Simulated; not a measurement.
# How the atoms of Cu₂O vibrate

Cuprite (Cu₂O, space group Pn3̄m, No. 224); a = 4.222 Å. The arrows show how the atoms move in two of the vibrations at the zone centre; half a period later all arrows turn round. Modes computed with PBEsol by linear response (a plane-wave cutoff of 420 eV and 8 × 8 × 8 k-points), at the computed lattice constants.

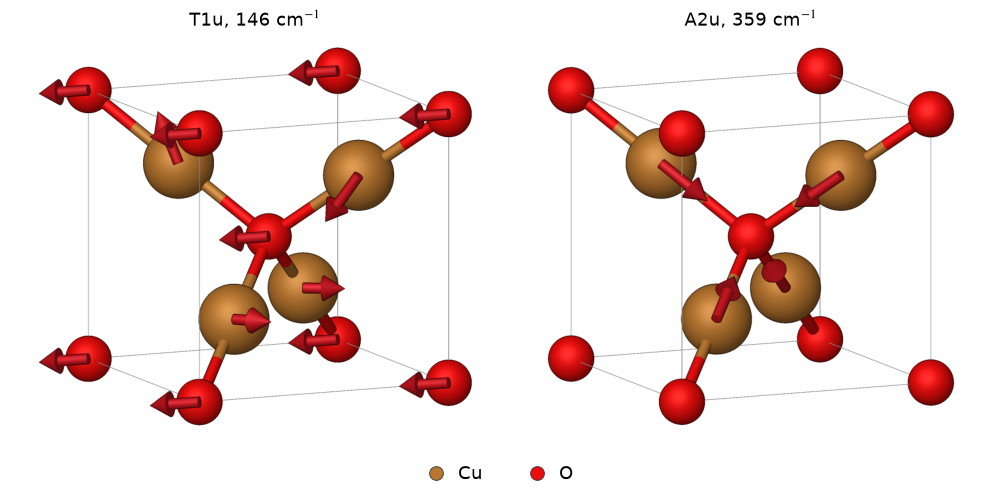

- The T1u mode at 146 cm⁻¹ is threefold, so the motion can also point elsewhere; in it Cu has 88 % of the kinetic energy. It absorbs infrared light.
- The A2u mode at 359 cm⁻¹: only Cu atoms move. It absorbs no infrared light.

Cost of the run (DFPT phonons, PBEsol, Cu2O, 6 atoms, k-mesh 8×8×8, cutoff 420 eV): 99 s of wall time on 4 threads of Arm Neoverse V2, shared host.
